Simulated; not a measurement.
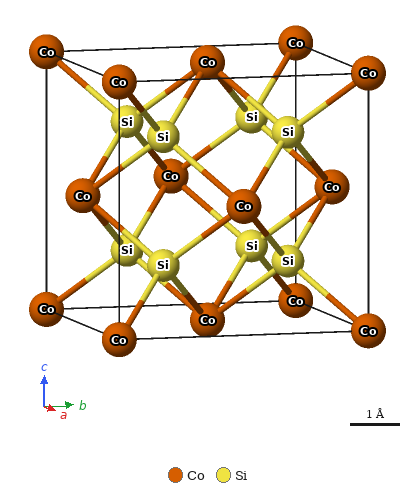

The structure as given in the input (ball-and-stick view of the cell 4 times as large as that of the calculation, set on its symmetry axes, seen slightly off an axis). Near neighbours in the crystal (not all of them lie inside the picture): Co has 8 Si at 2.32 Å; Si has 4 Co at 2.32 Å.

# Single-point calculation, with input and output: CoSi₂

- system: CoSi₂ (Fm-3m, 3 atoms in the cell)
- method: DFT PBE, scalar-relativistic, plane waves, PAW, spin-polarised

The structure derives from an entry of the Crystallography Open Database.

### Input file
```yaml
crystal:
  lattice:
    - [0.0, 2.6824999877, 2.6824999877]
    - [2.6824999877, 0.0, 2.6824999877]
    - [2.6824999877, 2.6824999877, 0.0]
  atoms:
    - { symbol: Co, position: [0.0, 0.0, 0.0], spin: 1.5 }
    - { symbol: Si, position: [0.25, 0.25, 0.25] }
    - { symbol: Si, position: [0.75, 0.75, 0.75] }
basis:
  ecutwfc: 420
  ecutrho_ratio: 4
kpoints:
  mp_grid: { grid: [8, 8, 8] }
hamiltonian:
  xc: pbe
scf:
  occupations: { method: gaussian, width: 0.05 }
output:
  forces: true
  stress: true
  eigenvalues: true
  populations: true
magnetization:
  spin_polarized: true
```

Run as:
```bash
dft run input.yaml --threads 4 --pin off --max-ram 6144MiB --backend cpu --events-out ev --progress --plain --runs-dir out
```

### What the program printed
```
Engine: dft, x86_64-unknown-linux-gnu
Pseudopotentials: kind: paw
Pseudopotential: Co, paw, valence charge 17, recommended cutoff 420 eV (normal), Co.paw
Pseudopotential: Si, paw, valence charge 4, recommended cutoff 420 eV (normal), Si.paw
Functional definition: PBE
  parameter kappa = 0.804
  parameter beta = 0.06672455060314922
  exchange = pbe_x(kappa = kappa, mu = beta*pi^2/3)
  correlation = pbe_c(beta = beta)
Crystal: 3 atoms, lattice volume = 38.606 Å³
Basis set: ecut = 420 eV, 749 PW (Γ), exchange–correlation on 54×54×54 points (8 copies of the dense FFT grid, shifted against one another)
Bands: 18, of which v1, the nominal top of the filled ones, is band 13 counted from 1 (12 counted from 0)
Symmetry: 48 space group operations
Space group: Fm-3m (ITA 225), of the structure as read, at distance tolerance 3.4e-5 Å
Magnetic group: BNS 225.116 (UNI 1618), of the structure as read, at distance tolerance 3.4e-5 Å
k-points: 29 of 512
Non-local potential: Co, projectors of the file, l = 0: 3, l = 1: 2, l = 2: 3, l = 3: 1
Non-local potential: Si, projectors of the file, l = 0: 2, l = 1: 2, l = 2: 2
PAW form: soft (Blöchl's): semilocal exchange-correlation on the pseudo side does not see the compensation charge
PAW one-centre angular grid: Co, 590 points (default); XC on 64 Gauss nodes
PAW one-centre angular grid: Si, 110 points (default); XC on 64 Gauss nodes
Initial density: superposition of atomic densities (chi_scale 0.1, normalization cell)
Starting moments: Σ|m| = 1.5 μB on 1 of 3 sites
Initial wavefunctions: pseudopotential atomic-orbital guess
Functional: x = pbe(κ = 0.804, μ = 0.2195149727645171), c = pbe(β = 0.06672455060314922)
SCF iter   1: F=—  HF=-6398.035773 eV  |F-HF|=—  |Δ(HF+E_count)|=         —  Δρ=1.26e-1 (↑1.26e-1 ↓6.91e-2)  dr2=1.46e0  dr2_m=3.09e0  M=0.153 μB ∫|m|=0.269 μB  β_m=0.30  ethr=3.10e-3  ⟨swp⟩=5.7  Hψ=5276  notcnv=0
Mixer restart at iter 1: flushing history
preconditioner: auto → none  [insulator: Δε(μ)=0.048 eV  Ē_g=8.739 eV  σ=0.050 eV  W_gap=0.51  n_scr=14 (ndim 8)  ℏωp=24.6 eV  f_vac=0.000  D(μ)=1.43/eV (n_scr^D=14)  ε∞_Penn≈9.0]
SCF iter   2: F=—  HF=-6397.366838 eV  |F-HF|=—  |Δ(HF+E_count)|=   6.69e-1  Δρ=9.17e-2 (↑4.95e-2 ↓9.17e-2)  dr2=1.30e0  dr2_m=1.67e0  M=0.152 μB ∫|m|=0.205 μB  β_m=0.48  ethr=3.10e-3  ⟨swp⟩=2.4  Hψ=2222  notcnv=0  defer=73
SCF iter   3: F=—  HF=-6399.217510 eV  |F-HF|=—  |Δ(HF+E_count)|=    1.85e0  Δρ=7.30e-2 (↑7.30e-2 ↓1.19e-2)  dr2=1.11e0  dr2_m=5.13e-1  M=0.151 μB ∫|m|=0.172 μB  β_m=0.52  ethr=3.10e-3  ⟨swp⟩=3.5  Hψ=2324  notcnv=0  defer=77
SCF iter   4: F=—  HF=-6399.151126 eV  |F-HF|=—  |Δ(HF+E_count)|=   6.64e-2  Δρ=1.53e-2 (↑3.65e-3 ↓1.53e-2)  dr2=4.93e-2  dr2_m=2.80e-2  M=0.019 μB ∫|m|=0.028 μB  β_m=0.76  ethr=3.10e-3  ⟨swp⟩=2.5  Hψ=1966  notcnv=0  defer=78
SCF iter   5: F=—  HF=-6399.162344 eV  |F-HF|=—  |Δ(HF+E_count)|=   1.12e-2  Δρ=1.06e-2 (↑3.80e-3 ↓1.06e-2)  dr2=1.65e-2  dr2_m=1.78e-2  M=-0.018 μB ∫|m|=0.018 μB  β_m=0.65  ethr=1.97e-4  ⟨swp⟩=3.0  Hψ=2057  notcnv=0  defer=78
SCF iter   6: F=—  HF=-6399.172892 eV  |F-HF|=—  |Δ(HF+E_count)|=   1.05e-2  Δρ=3.63e-3 (↑1.66e-3 ↓3.63e-3)  dr2=1.48e-3  dr2_m=2.43e-3  M=-0.008 μB ∫|m|=0.008 μB  β_m=0.82  ethr=6.61e-5  ⟨swp⟩=2.1  Hψ=1777  notcnv=0  defer=78
SCF iter   7: F=—  HF=-6399.174258 eV  |F-HF|=—  |Δ(HF+E_count)|=   1.37e-3  Δρ=6.52e-4 (↑4.57e-4 ↓6.52e-4)  dr2=2.53e-5  dr2_m=1.07e-4  M=-0.002 μB ∫|m|=0.002 μB  β_m=0.91  ethr=5.94e-6  ⟨swp⟩=2.2  Hψ=1521  notcnv=0  defer=78
SCF iter   8: F=—  HF=-6399.174310 eV  |F-HF|=—  |Δ(HF+E_count)|=   5.19e-5  Δρ=6.54e-5 (↑4.80e-5 ↓6.54e-5)  dr2=1.61e-7  dr2_m=1.12e-6  M=-0.000 μB ∫|m|=0.000 μB  β_m=0.96  ethr=1.01e-7  ⟨swp⟩=2.0  Hψ=1622  notcnv=0  defer=78
SCF iter   9: F=—  HF=-6399.174309 eV  |F-HF|=—  |Δ(HF+E_count)|=   6.06e-7  Δρ=8.82e-6 (↑3.38e-6 ↓8.82e-6)  dr2=4.62e-8  dr2_m=6.66e-9  M=-0.000 μB ∫|m|=0.000 μB  β_m=0.85  ethr=6.45e-10  ⟨swp⟩=2.2  Hψ=1759  notcnv=0  defer=78
SCF iter  10: F=—  HF=-6399.174309 eV  |F-HF|=—  |Δ(HF+E_count)|=   1.27e-8  Δρ=6.64e-6 (↑5.41e-6 ↓6.64e-6)  dr2=3.87e-8  dr2_m=4.65e-10  M=-0.000 μB ∫|m|=0.000 μB  β_m=0.93  ethr=1.85e-10  ⟨swp⟩=1.2  Hψ=1119  notcnv=0  defer=78
SCF iter  11: F=—  HF=-6399.174310 eV  |F-HF|=—  |Δ(HF+E_count)|=   2.07e-9  Δρ=2.34e-6 (↑9.84e-7 ↓2.34e-6)  dr2=3.28e-9  dr2_m=1.92e-10  M=-0.000 μB ∫|m|=0.000 μB  β_m=0.96  ethr=1.55e-10  ⟨swp⟩=2.1  Hψ=1179  notcnv=0  defer=78
SCF iter  12: F=-6399.174310 eV  HF=-6399.174310 eV  |F-HF|=1.18e-11  |Δ(HF+E_count)|=  7.63e-10  Δρ=1.07e-7 (↑6.97e-8 ↓1.07e-7)  dr2=1.20e-11  dr2_m=3.32e-13  M=-0.000 μB ∫|m|=0.000 μB  ethr=1.31e-11  ⟨swp⟩=7.1  Hψ=4257  notcnv=0
SCF 1 converged in 12 iterations: F = -6399.174310 eV  dr2 = 1.20e-11
  greatest PAW one-centre occupation: 1.000 electrons in one spin orbital (limit 2), on the Co atom at site 0 (counted from 0), in its partial waves of l = 0
```

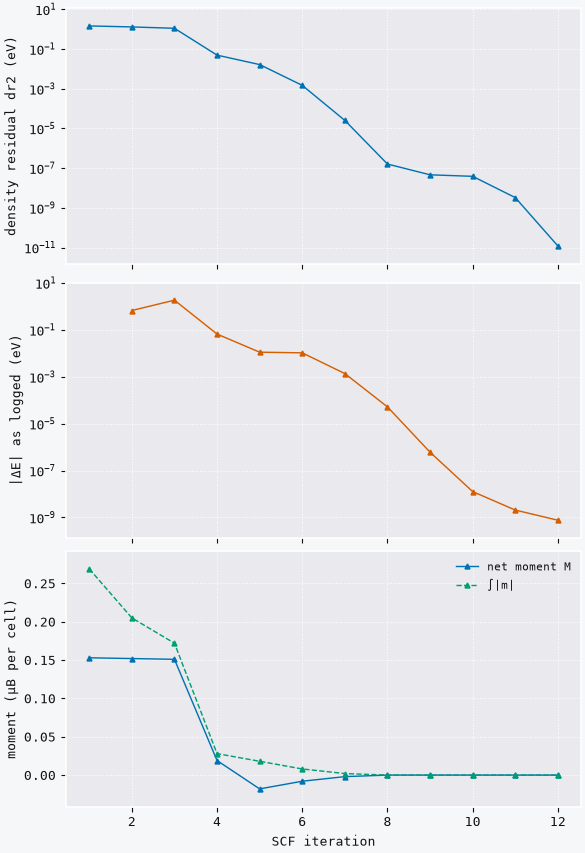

Convergence of the self-consistent field: density residual dr2, size of the energy change and magnetic moment against the SCF iteration. The residual falls at every step. The net moment goes from 0.2 to 0.0 μB per cell, and ∫|m| falls to zero.

```
WARN: the starting moments were not kept: the SCF closed with an absolute magnetisation of 7.7e-7 μB, where they sum to 1.5 μB in size (1 site). That is at most 0.1 of that sum. Measured as dr2_m measures the in/out step, that magnetisation stands 1.6e-13 eV from none, at or under the dr2_threshold of 1.0e-7 eV: it is no larger than a step whose dr2_m would equal this threshold. The system may hold no moment; this SCF shows only that its start led to no more than that. To try another start: raise the starting moments (crystal.atoms[].spin, magnetization.per_species, magnetization.initial_magnetization, or on a non-collinear deck that types none of these the spinor_matrix: blocks that start its atoms; where the total moment is fixed, keep their sum and leave initial_magnetization as it is; typed ones take the place of any that the run laid by itself, positive ones on a crystal's lanthanoids without a Hubbard term where scf.initial_density.shell_occupations: [] is typed) or, if the notice of its spin-set hold's release reads "site moments contracting" or "site moments show no strong build", lengthen the hold (scf.mixing.spin_hold: { on: { confirm: 4 } }). Each may lead to a state that holds a moment. A second SCF, from the converged charge density, with the starting moments and any scf.initial_density.shell_occupations laid on it anew, would have followed, and was not run: the deck does not ask for one (magnetization.retry_lost_moments is false, the default). To let it run, set magnetization.retry_lost_moments: true and run the deck again, where that key's refused combinations let it; where memory then withholds it, that run's warning says so.
SCF converged after 12 iterations
Magnetization: -0.0000 μB (12.5000 up, 12.5000 down)
Absolute magnetization: 0.0000 μB (∫|ρ↑−ρ↓|, with the PAW one-centre terms)
Spin contamination: 0.0000 ħ² per cell (⟨S²⟩ above its minimum at these occupations)
Per-site moments (μB) at R_I (Å): [(-2.996298950747795e-7, 0.9582841681873532), (-1.3111846389652454e-8, 0.9582841681873532), (-1.3111846498892646e-8, 0.9582841681873532)]
Free energy (F): -6399.174310 eV
Harris-Foulkes:  -6399.174310 eV  (|F-HF|=1.18e-11)
Internal energy: -6399.172472 eV  (E = F + TS)
E sigma→0 (E₀):  -6399.173391 eV
Entropy (-TS):   -0.001838 eV (-0.613 meV/atom)
Fermi energy:    12.776024 eV
--- Per-component energies (eV) ---
  E_band       = -285.621309
  E_kinetic    = 547.157206
  E_local      = -4102.169406  (includes V_loc(G=0)·N_el)
  E_nonlocal   = 501.219490
  E_hartree    = 1784.598628
  E_xc         = -273.945589
  E_vxc        = -305.050580  (∫ρ·V_xc dr)
  E_paw        = -2541.435870  (= ΣΔE_a)
  E_vpaw       = -495.975725  (= ΣTr[D̂ρ^β])
  E_aug_tail   = 0.000165  (compensation charges beyond the density's cutoff)
  E_ewald      = -2314.597095
  E_smearing   = -0.001838  (= −TS)
  E_closure    = 0.000000  (closes the sum)
  Σ components = -6399.174310   (vs F -6399.174310, Δ=0.00e0)
--- Forces (eV/Å), atoms counted from 1 ---
  atom   1  Co    -0.00000000     0.00000000     0.00000000
  atom   2  Si     0.00000000     0.00000000    -0.00000000
  atom   3  Si     0.00000000    -0.00000000     0.00000000
  max |Σ_I F_I| component: 1.85e-17 eV/Å
--- Stress (GPa, compression-positive) ---
       -0.542790      -0.000000       0.000000
       -0.000000      -0.542790       0.000000
        0.000000       0.000000      -0.542790
  P = ⅓ Tr σ = -0.5428 GPa (-5.428 kbar)
--- Band table (eV; the first three rows and the last of 58) ---
  k-point 0 ↑: bands = ["-81.9251", "-45.2401", "-45.2401", "-45.2401", "-0.2989", "8.7466", "8.7466", "8.7466", "10.9270", "10.9270", "13.5064", "16.2250", "16.2250", "16.2250", "16.2264", "16.2264", "16.2264", "18.4394"]
  k-point 1 ↑: bands = ["-81.9251", "-45.2404", "-45.2401", "-45.2401", "-0.0626", "8.1725", "8.8291", "8.8291", "10.8610", "10.8610", "13.4572", "14.4625", "15.1129", "15.1129", "17.2166", "17.2166", "18.0369", "18.0511"]
  k-point 2 ↑: bands = ["-81.9251", "-45.2413", "-45.2403", "-45.2403", "0.6358", "6.7887", "9.0269", "9.0269", "10.7825", "10.7825", "11.9590", "13.9943", "13.9943", "15.0289", "16.7130", "16.7130", "17.3784", "19.4481"]
  k-point 28 ↓: bands = ["-81.9250", "-45.2417", "-45.2417", "-45.2410", "4.6977", "4.6977", "6.7122", "6.8859", "10.5287", "10.5287", "10.8814", "11.3800", "12.1468", "16.4219", "16.4219", "18.6278", "19.3967", "22.2286"]
--- Löwdin populations: 3 sites ---
  site symbol       q [e]    m [muB]
     0     Co     16.7217    -0.0000
     1     Si      3.9681    -0.0000
     2     Si      3.9681    -0.0000
  spilling = 0.013682 (of n_electrons = 25.000000)
```

### File populations.tsv
```
# site	symbol	l	j	q_up	q_dn
# orbitals = lowdin
# n_electrons = 25.000000
# spilling = 0.013682
0	Co	0_3S	-	0.981247	0.981247
0	Co	0_4S	-	0.292679	0.292679
0	Co	1_3P	-	2.996334	2.996334
0	Co	2_3D	-	4.090589	4.090589
1	Si	0_3S	-	0.614327	0.614327
1	Si	1_3P	-	1.369737	1.369737
2	Si	0_3S	-	0.614327	0.614327
2	Si	1_3P	-	1.369737	1.369737
```

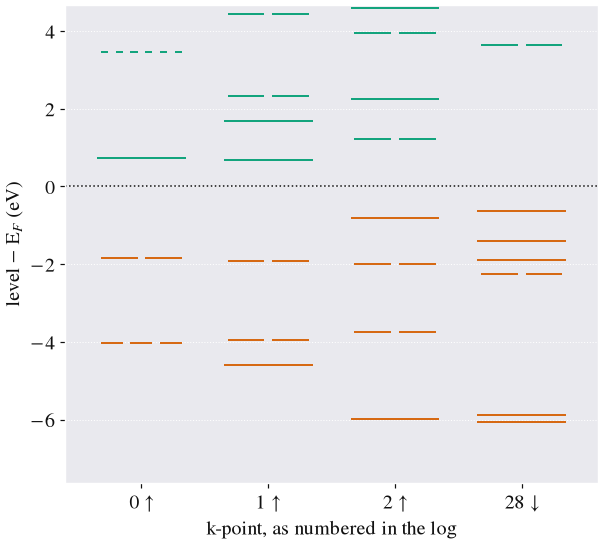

Kohn–Sham levels near the Fermi level (dotted) at the few k-points that the log prints; levels within 0.02 eV of each other stand side by side. The system is metallic on the full mesh.

### Key numbers

| quantity | value |
| --- | --- |
| outcome | converged |
| space group (tolerance 0.01 Å) | Fm-3m (225) |
| electrons treated | 25 |
| free energy | −6399.1743 eV |
| Fermi energy | 12.776 eV |
| gap on the k-point mesh | none (metallic) |
| net moment of the cell | 0.00 μB |
| integrated absolute moment | 0.00 μB |
| pressure | −0.54 GPa |
| largest force (length of the vector) | under 0.001 eV/Å |
| hardware | 4 threads of Intel Xeon (Sapphire Rapids), 16 GiB of memory available, shared host |
| wall time | 1.2 s (CPU time 3.8 s) |
| peak memory | 0.46 GiB |

### Remarks

The program warns: some starting moments were not kept.
